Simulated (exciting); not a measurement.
Two BSE runs for the Ti K edge of BaTiO3, space group P4mm. Run A: exciting, all-electron LAPW+lo, PBEsol, exchange and screened direct term (singlet BSE), 4×4×3 shifted k points, 41 conduction bands, |G+q| up to 3 bohr⁻¹, full RPA screening with nempty = 65, Lorentzian half width 0.47 eV. Run B has a fault in its input.

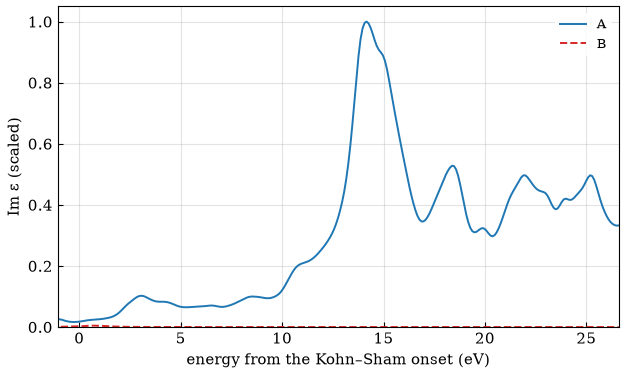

Energy from the Kohn–Sham onset, core level to the lowest empty state found on the meshes used; one zero for both, scaled to A's maximum.

The database entry behind the starting cell differs from later determinations by our own check (c/a about 0.6 % short), so it need not match the best structure at ambient conditions.

Question: What most likely went wrong in run B?

Far too few conduction bands in the BSE (conduction bands from 41 to 1). The spectrum differs from run A by 100 % r.m.s. The highest maximum lies at 0.7 eV (0.00), against 14.2 eV (1.00). The first bright state moves from -1.05 to -0.66 eV. Transitions to the missing bands are absent and can't mix into the lines that are left. Other settings could leave a like mark; this is the change that was made.

Wall times in the study that this comes from, which may hold more runs than are used here (exciting, PBEsol, LAPW, BaTiO3, 5 atoms), all on 4 MPI ranks of Arm Neoverse V1, shared host:

| run | k-mesh | empty bands | runs | wall time |
| --- | --- | --- | --- | --- |
| SCF | 4×4×4 | – | 2 | 2.9 to 3 min each |
| core-level BSE | 4×4×3 | 41 | 1 | 26 min |
| core-level BSE, from stored matrix elements (altered settings) | 4×4×3 | 1 | 1 | 94 s |

Each time is that of one step. Some steps read the files of earlier runs, which need not all be listed here.

[Hosts, paths, dates, database ids (printed as entryN), source tags and the programs' standing remarks are cut or masked in the printed files.]
